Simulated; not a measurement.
**Run report: CH$_{3}$O$_{3}$Re, single-point calculation**

CH$_{3}$O$_{3}$Re, computed with RHF, mp2/def2-mTZVP.

The geometry was changed on purpose from one at this level: PBE0-D4/def2-SVP. Figures and captions count atoms from 1; the log counts them from 0 in places.

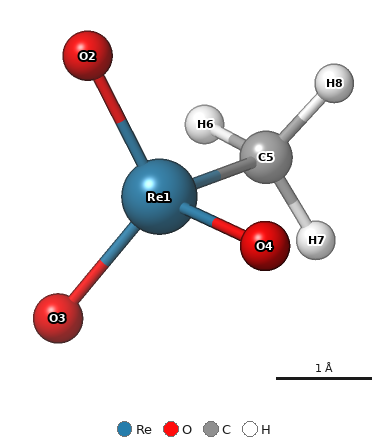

Fig. 1: The structure as given in the input (ball-and-stick view, seen at a tilt; atoms are numbered from 1 in the order of the input). Sticks mark near contacts.

## The input
```yaml
crystal:
  periodic: [false, false, false]
  atoms:
    - {symbol: Re, position_ang: [0.472098, 0.783457, 0.336893]}
    - {symbol: O, position_ang: [0.314782, 0.708588, 2.037590]}
    - {symbol: O, position_ang: [2.083789, 0.724912, -0.257102]}
    - {symbol: O, position_ang: [-0.364979, 2.079052, -0.363835]}
    - {symbol: C, position_ang: [-0.484912, -0.863377, -0.332816]}
    - {symbol: H, position_ang: [-0.000067, -1.773084, 0.071723]}
    - {symbol: H, position_ang: [-0.449078, -0.891281, -1.395770]}
    - {symbol: H, position_ang: [-1.523896, -0.822550, -0.007739]}
basis:
  gaussian: {orbitals: def2-mTZVP}
hamiltonian: {xc: {name: HF}}
correlation: {method: mp2, electrons: outside_noble_gas}
scf: {omitted_lower_state_checks: [starts]}
output: {forces: true}
```

Run on 4 threads of Arm Neoverse V1, 95 GiB of memory available, shared host.

Run as:
```bash
dft run in.yaml --threads 4 --pin off --events-out ev --progress --plain --max-ram 3916MiB
```

## The program's output
```
Functional definition: HF
  name "HF"
  cite "Fock, Z. Phys. 61, 126 (1930) doi:10.1007/BF01340294"
  parent pbe
  exchange = exact_x
  correlation = 0
these checks for a lower state are left out or cut short: starts
1321 factors; integrals over basis functions are off by at most 1.1e-3 eV
mean field evaluation 1: about -9286.2441 eV, gradient 8.8e1 eV
mean field evaluation 2: about -9286.3682 eV, gradient 8.9e1 eV
mean field evaluation 4: about -9300.0558 eV, gradient 6.6e0 eV
mean field evaluation 8: about -9300.2125 eV, gradient 1.3e0 eV
mean field evaluation 16: about -9300.2232 eV, gradient 1.1e-5 eV
mean field -9300.22318746 eV, -341.7768982214 hartree, gradient 1.2e-6 eV, S^2 0.000000; 0 other end points of the search recorded, 0 dependent functions left out; unrestricted orbitals would lower it
8 core orbitals not correlated: weight in the atoms' cores, before any rotation towards them, 0.988 or more for the frozen orbitals, at most 0.009 for the correlated occupied ones
reference -9300.22318746 eV, -341.7768982214 hartree; 16, 16 occupied and 112, 112 virtual orbitals, 1321 factors
second order -29.60078279 eV of doubles, -0.00000000 eV of singles
the calculation of the forces begins
Total energy: -9329.82397025 eV, -342.8647069249 hartree
Atom 0 at     0.472098     0.783457     0.336893 Å, force     0.426653    -1.212428    -0.352922 eV/Å
Atom 1 at     0.314782     0.708588     2.037590 Å, force     0.000355     0.152255     2.600575 eV/Å
Atom 2 at     2.083789     0.724912    -0.257102 Å, force     2.016617    -0.083625    -0.427337 eV/Å
Atom 3 at    -0.364979     2.079052    -0.363835 Å, force    -1.635642     2.682924    -1.130595 eV/Å
Atom 4 at    -0.484912    -0.863377    -0.332816 Å, force    -0.387589    -1.627030     0.485805 eV/Å
Atom 5 at    -0.000067    -1.773084     0.071723 Å, force    -0.317732     0.358888    -0.189461 eV/Å
Atom 6 at    -0.449078    -0.891281    -1.395770 Å, force    -0.023961    -0.134045    -1.004744 eV/Å
Atom 7 at    -1.523896    -0.822550    -0.007739 Å, force    -0.078701    -0.136938     0.018678 eV/Å
Dipole moment:    -0.235078    -0.384073    -0.156455 e Å
Checks for a lower state left out: starts
```

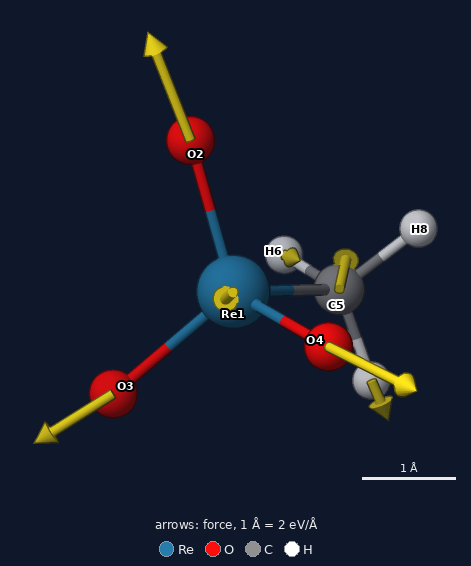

Fig. 2: Forces on the atoms as yellow arrows (ball-and-stick view, seen at a tilt; atoms are numbered from 1 in the order of the input); the smallest are left out. The largest act on O4 (3.34 eV/Å); O2 (2.61 eV/Å); O3 (2.06 eV/Å); C5 (1.74 eV/Å), among others. The geometry is not a stationary point of this energy.

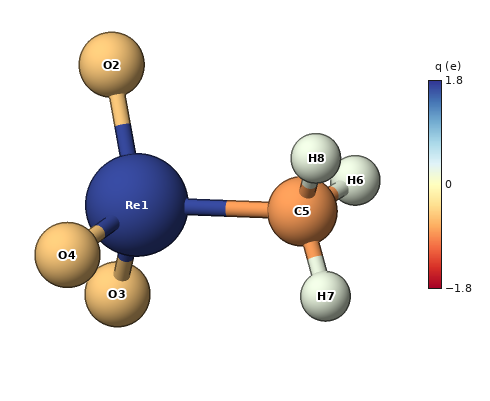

Fig. 3: Mulliken charges, as the colour of each atom (ball-and-stick view, seen at a tilt; atoms are numbered from 1 in the order of the input; Mulliken charges depend strongly on the basis). By element: Re +1.68, O −0.52 to −0.51, C −0.80 and H +0.22 e.

## Results in brief

```csv
quantity,value
outcome,converged
total energy,−9329.8240 eV
mean-field energy,−9300.2232 eV
SCF solution under orbital rotations,stable within restricted orbitals
largest force (length of the vector),3.339 eV/Å
dipole moment,2.29 D
wall time,3.6 s (CPU time 13 s)
peak memory,0.46 GiB
```
